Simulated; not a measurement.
# Magnetic state of VCl2O from several starts, part 2 of 2

Aim: find out whether VCl2O carries moments, and which collinear order costs least.

Plane-wave spin-polarised DFT; first run at LDA; each input names its own settings.

So far, largest site moment (μB): step 2 (order 1, typed as ferro +) 0.781; step 3 (run 2 (antiferro q=(0,0,1/2) +−)) 0.628.

In doubt: warnings of the run leave room for a lower electronic state (step 5), so energies may not be the lowest and differences between runs may mislead; couplings from runs with rigid moments are approximate, which bears on exchange couplings and what follows from them.

### 4. Run 3 (antiferro q=(0,1/2,0) +−)

Level of this step: LDA; plane-wave spin-polarised DFT, collinear, default PAW files, self-consistent single point.

The density is converged from the given moments; the state reached depends on that start.

The cell is doubled to 8 atoms to hold this order.

This run holds the same structure in another cell (b 7.017 → 14.034 Å, c 14.034 → 7.017 Å).

Input file input.yaml:

```yaml
crystal:
  lattice:
    - [-1.758944, 1.82108, 6.544549]
    - [3.517888, -3.64216, 13.089098]
    - [1.758944, 1.82108, -6.544549]
  atoms:
    - { symbol: V, position: [0.5, 0.0, 0.5], spin: 2.0 }
    - { symbol: V, position: [0.5, 0.5, 0.5], spin: -2.0 }
    - { symbol: Cl, position: [0.627182, 0.313591, 0.0] }
    - { symbol: Cl, position: [0.627182, 0.813591, 0.0] }
    - { symbol: Cl, position: [0.372818, 0.186409, 0.0] }
    - { symbol: Cl, position: [0.372818, 0.686409, 0.0] }
    - { symbol: O, position: [0.0, 0.0, 0.0] }
    - { symbol: O, position: [0.0, 0.5, 0.0] }
magnetization:
  spin_polarized: true
kpoints:
  mp_grid: { grid: [12, 6, 12] }
hamiltonian:
  xc: lda
scf:
  occupations: { method: fermi_dirac, width: 0.1 }
checkpoint:
  write: ground.run
  compress: false
  write_wavefunctions: false
  write_every: 100000
```

The run is started by

```
$ dft run input.yaml --threads 2 --pin off --max-ram 5120MiB --backend cpu --events-out ev --progress --plain --runs-dir out
```

Numbers of over 12 decimals in the logs are rounded to 6 here.

What it wrote:

```text
[...]
Crystal: 8 atoms, lattice volume = 167.707 Å³
Basis set: ecut = 420 eV, 3269 PW (Γ), FFT grids on a1+a3, a2+2a3, a3
Bands: 43, of which v1, the nominal top of the filled ones, is band 33 counted from 1 (32 counted from 0)
Symmetry: 4 space group operations
[...]
k-points: 242 of 864
[...]
Starting moments: Σ|m| = 4 μB on 2 of 8 sites
[...]
Per-site moments (μB) at R_I (Å): [(0.699065, 0.7511955), (-0.699065, 0.7511955), (-0.000120762, 0.998991), (0.000120762, 0.998991), (0.000120762, 0.998991), (-0.000120762, 0.998991), (-0.080578, 0.7511955), (0.080578, 0.7511955)]
Free energy (F): -11014.904798 eV
[...]
Internal energy: -11014.762763 eV  (E = F + TS)
E sigma→0 (E₀):  -11014.833781 eV
Entropy (-TS):   -0.142035 eV (-17.754 meV/atom)
Fermi energy:    3.546621 eV
[...]
[key lines of the parts left out:]
SCF converged after 13 iterations
Magnetization: 0.0000 μB (33.0000 up, 33.0000 down)
```

It took 88 s on 2 threads of Arm Neoverse V1, shared host; peak memory 1.9 GiB; 2.9 min of CPU time.

Site moment by atom:

```csv
atom,site moment (μB)
V1,0.699
V2,-0.699
Cl3,0.000
Cl4,0.000
Cl5,0.000
Cl6,0.000
O7,-0.081
O8,0.081
```

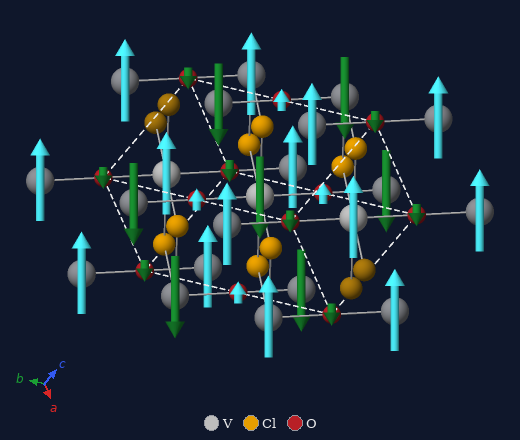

Site moment as arrows, the longest 0.699 μB. Up and down stand for the sign. Arrows give size and sign along the axis of quantisation, drawn up and down the page. Each arrow also spans its atom, so small moments look longer than they are. The two directions have two colours. Some periodic images of atoms are drawn too.

The run ends antiferromagnetic, with moments up to 0.699 μB, 0.208 meV an atom below the first run in free energy.

### 5. Order 4, typed as antiferro q=(0,1/2,1/2) +−

This order needs a doubled cell of 8 atoms.

This run holds the same structure in another cell (c 7.017 → 3.518 Å, α 151.0 → 75.5°, β 149.9 → 104.5°).

input.yaml, the sections that differ from step 4:

```yaml
crystal:
  lattice:
    - [-1.758944, 1.82108, 6.544549]
    - [3.517888, -3.64216, 13.089098]
    - [3.517888, 0.0, 0.0]
  atoms:
    - { symbol: V, position: [0.5, 0.75, 0.5], spin: 2.0 }
    - { symbol: V, position: [0.5, 0.25, 0.5], spin: -2.0 }
    - { symbol: Cl, position: [0.627182, 0.313591, 0.0] }
    - { symbol: Cl, position: [0.627182, 0.813591, 0.0] }
    - { symbol: Cl, position: [0.372818, 0.186409, 0.0] }
    - { symbol: Cl, position: [0.372818, 0.686409, 0.0] }
    - { symbol: O, position: [0.0, 0.0, 0.0] }
    - { symbol: O, position: [0.0, 0.5, 0.0] }
# magnetization, kpoints, hamiltonian, scf, checkpoint: as in step 4
```

What it wrote:

```text
[...]
Crystal: 8 atoms, lattice volume = 167.707 Å³
Basis set: ecut = 420 eV, 3277 PW (Γ)
Bands: 43, of which v1, the nominal top of the filled ones, is band 33 counted from 1 (32 counted from 0)
Symmetry: 4 space group operations
[...]
k-points: 242 of 864
[...]
Starting moments: Σ|m| = 4 μB on 2 of 8 sites
[...]
Per-site moments (μB) at R_I (Å): [(0.661911, 0.751195), (-0.661911, 0.7511955), (-0.00673788, 0.998991), (0.00673788, 0.998991), (-0.00673788, 0.998991), (0.00673788, 0.998991), (8.36315650509184e-18, 0.7511955), (-9.361938312139861e-18, 0.751195)]
Free energy (F): -11014.842093 eV
[...]
Internal energy: -11014.708560 eV  (E = F + TS)
E sigma→0 (E₀):  -11014.775327 eV
Entropy (-TS):   -0.133533 eV (-16.692 meV/atom)
Fermi energy:    3.657049 eV
[...]
[key lines of the parts left out:]
SCF converged after 12 iterations
Magnetization: 0.0000 μB (33.0000 up, 33.0000 down)
```

Run time: 84 s. Hardware: 2 threads; peak memory 1.9 GiB; 2.8 min of CPU time.

The run ends antiferromagnetic, with moments up to 0.662 μB, 7.63 meV an atom above the first run in free energy.

### 6. The states side by side

Lowest of the starts tried; no proof of the ground state. Ranking, by row:

```csv
typed order,final state,order kept,energy over the lowest (meV an atom),energy (meV a magnetic atom),largest moment (μB),net moment (μB a cell),atoms
"antiferro q=(0,1/2,0) +-",antiferromagnetic,yes,0,0,0.699,0,8
ferro +,ferromagnetic,yes,0.208,0.832,0.781,0.995,4
"antiferro q=(0,0,1/2) +-",antiferromagnetic,yes,3.771,15.08,0.628,0,8
"antiferro q=(0,1/2,1/2) +-",antiferromagnetic,yes,7.838,31.35,0.662,0,8
```

### 7. Do the couplings give these energies?

Couplings from a run on the lowest state (rigid moments), the nearest shells, then any above a tenth of the largest J:

```csv
pair,distance (Å),mean J (meV),range within the shell (meV)
V–V,3.52,-2.07,0
V–V,3.64,4.67,0
V–V,5.06,0.632,0
V–V,7.02,0.00849,0
V–V,7.04,-0.922,0
V–V,7.28,1.12,0
V–V,7.92,-0.0392,0
V–V,8.09,0.222,0
```

With E = −Σ J e·e over ordered pairs, summed pair by pair out to 11.35 Å, the orders cost (meV a magnetic atom):

```csv
typed order,self-consistent,from the couplings
"antiferro q=(0,1/2,0) +-",0.0,0.0
ferro +,0.8,1.3
"antiferro q=(0,0,1/2) +-",15.1,13.4
"antiferro q=(0,1/2,1/2) +-",31.4,24.9
```

### 8. What came out

```
lowest state found                : antiferromagnetic (typed antiferro q=(0,1/2,0) +−)
largest site moment in that state : 0.699 μB
net moment a cell in that state   : 0 μB
next state                        : ferromagnetic, 0.832 meV a magnetic atom higher
```

What this shows: Of the runs that finished, the antiferromagnetic state from the start «antiferro q=(0,1/2,0) +−» lies lowest, with moments up to 0.699 μB, 0.83 meV a magnetic atom below the next, a ferromagnetic state. The two lowest states lie so close that the mesh, the functional or spin–orbit coupling could swap them. A coupling run on the lowest state with moments reads a negative rotation (-6.9 meV a cell at q = (0.08, -0.33, -0.08) of its cell, a point of a coarse mesh), so another order, collinear or not, may lie lower; for orders in the ranking the self-consistent energies outweigh this reading. The couplings rank the orders as the self-consistent runs do; the largest miss is 6.44 meV, on an order at 31.4 meV. The smearing matters: by the energies extrapolated to zero width, «ferro +» would come first. These are free energies at a smearing of 0.1 eV; extrapolated to zero width the step to the next state is -2.82 meV a magnetic atom.

**Limits.** Only free energies at a smearing of 0.1 eV are compared; with states at the Fermi level the differences shift at zero width. Only 4 distinct collinear end states were compared; further patterns, canted and longer-period orders are not in the ranking. The cell is a computed entry of a database, at its computed volume; whether it is the phase that this substance takes at low temperature was not checked, so the results belong to this structure alone. This state has no gap, for one spin at least. Whether the real crystal is a metal was not checked: correlation or a distortion that this level or cell lacks can open a gap in such compounds.

[Logs and program files are shortened in this print: banners, set-up blocks, solver, clock and traceback lines can be left out without a mark of their own.]

[Logs are printed without paths, hosts, clocks, repeated set-up lines and the standing remarks that a program may print on its own settings, such as how far it seeks lower states.]

[Hosts, paths, dates, database ids (printed as entryN), source tags and the programs' standing remarks are cut or masked in the printed files.]

[Where a cell is said to come from a database of computed structures, the database is the Materials Project.]
